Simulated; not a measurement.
# GeCl2 (singlet): trial inputs and their diagnosis

2 inputs are run for GeCl2 (singlet) as typed; the log has to tell whether the result can be used and what must change.

The runs use an electronic-structure code, Gaussian basis; the settings change from run to run.

29 further runs of the same task are left out: 2 for a known fault of the program, 13 that didn't finish, 14 set aside as unsound or not needed.

**1. The system**

The geometry is a PBE0/def2-TZVP stationary point (not a proven minimum) of the parent state, kept for this charge and spin. No spin-orbit coupling is included. The filled d shell of Ge may be among the frozen orbitals whatever the setting's name suggests; the logs give the count.

3 atoms, charge 0, spin multiplicity 1.

Atoms are counted from 1 here; the program's logs count them from 0.

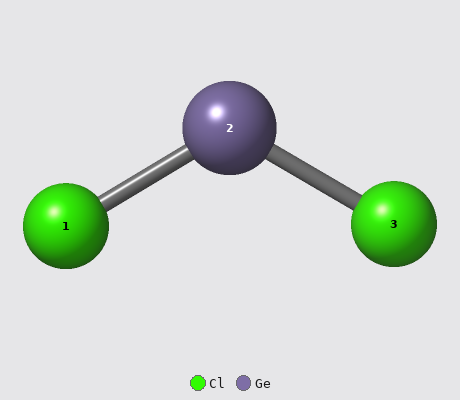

The structure; chlorine green, germanium purple; atoms are numbered from 1 in the order of the file.

**2. Input 1**

The input, in.yaml:

```yaml
crystal:
  periodic: [false, false, false]
  atoms:
    - {symbol: Cl, position_ang: [0.000000, -0.554943, 1.851052]}
    - {symbol: Ge, position_ang: [0.000000, 0.541696, 0.000000]}
    - {symbol: Cl, position_ang: [0.000000, -0.554943, -1.851052]}
basis:
  gaussian: {orbitals: cc-pVDZ}
hamiltonian: {xc: r2scan}
correlation: {method: sc_nevpt2, electrons: all, active_space: {window: {electrons: 2, orbitals: 2}}}
```

The run is started by

```console
dft run in.yaml --threads 1 --pin off --events-out ev --progress --plain --max-ram 2393MiB
```

The program printed:

```text
Error: invalid value for `correlation.active_space`: it starts from restricted Hartree–Fock orbitals; set hamiltonian.xc: hf without magnetization.spin_polarized
```

Run time: 0.03 s. Hardware: 1 thread of Arm Neoverse V2, shared host.

**Diagnosis.** The run was refused. An active space is asked on a functional's orbitals. Cure: start from Hartree-Fock.

**3. Input 2**

The input, in.yaml:

```yaml
crystal:
  periodic: [false, false, false]
  atoms:
    - {symbol: Cl, position_ang: [0.000000, -1.048676, 3.497933]}
    - {symbol: Ge, position_ang: [0.000000, 1.023643, 0.000000]}
    - {symbol: Cl, position_ang: [0.000000, -1.048676, -3.497933]}
basis:
  gaussian: {orbitals: 6-31G}
magnetization: {spin_polarized: false}
hamiltonian: {pseudopotentials: {relativity: scalar}}
correlation: {method: ccsd, electrons: valence}
```

Launched as before.

The program printed, cut to the lines that bear on the results:

```text
Functional definition: HF
  name "HF"
  cite "Fock, Z. Phys. 61, 126 (1930) doi:10.1007/BF01340294"
  parent pbe
[...]
535 factors; integrals over basis functions are off by at most 3.2e-4 eV
[...]
mean field -82005.04023523 eV, -3013.6296436321 hartree, gradient 7.0e-6 eV, S^2 0.000000; 10 other end points of the search recorded, 0 dependent functions left out; unrestricted orbitals would lower it
[...]
determinant -82005.04023523 eV, -3013.6296436321 hartree, with singles and doubles -82014.60891431 eV, -3013.9812861022 hartree
determinant -82000.55397414 eV, -3013.4647765778 hartree, with no singles and doubles
determinant -82000.48561459 eV, -3013.4622644107 hartree, with no singles and doubles
determinant -82000.48028297 eV, -3013.4620684773 hartree, with no singles and doubles
[...]
unrestricted determinant -82008.41048584 eV, -3013.7534980574 hartree, S^2 1.9080
19 core orbitals not correlated: weight in the atoms' cores, before any rotation towards them, 1.000 or more for the frozen orbitals, at most 0.000 for the correlated occupied ones
reference -82005.04023523 eV, -3013.6296436321 hartree; 14, 14 occupied and 22, 22 virtual orbitals, 535 factors
second order -8.92691147 eV of doubles, -0.00000000 eV of singles
cycle   1  -8.20359699 eV  change    6.2e-1 eV  update   4.2e-1
[...]
cycle  27  -9.72190144 eV  change    5.0e-7 eV  update   1.9e-5
WARN: the results are in doubt because among natural orbitals full CI differs from the method by +0.123 eV
Total energy: -82014.76213667 eV, -3013.9869169201 hartree
Relativity: scalar
In doubt: among natural orbitals full CI differs from the method by +0.123 eV
```

It took 20 s on 1 thread of Arm Neoverse V2, shared host.

What is wrong: The run converged, which proves nothing about the input. The coordinates are scaled by the bohr-ångström factor. The shortest distance is 4.07 Å, against 2.15 Å in the geometry of step 1. Its energy belongs to another geometry. Fix: restore the coordinates in ångström.

**4. How the runs ended**

| input | level | ended | cause | time |
| --- | --- | --- | --- | --- |
| 1 | NEVPT2(2,2)/cc-pVDZ | refused | an active space is asked on a functional's orbitals | 0.03 s |
| 2 | CCSD on RHF/6-31G | converged | the coordinates are scaled by the bohr-ångström factor | 20 s |

1 refused, 1 converged. The input that converges on a wrong geometry or spin is the dangerous one: no error points at it, so geometry and ⟨S²⟩ have to be checked.
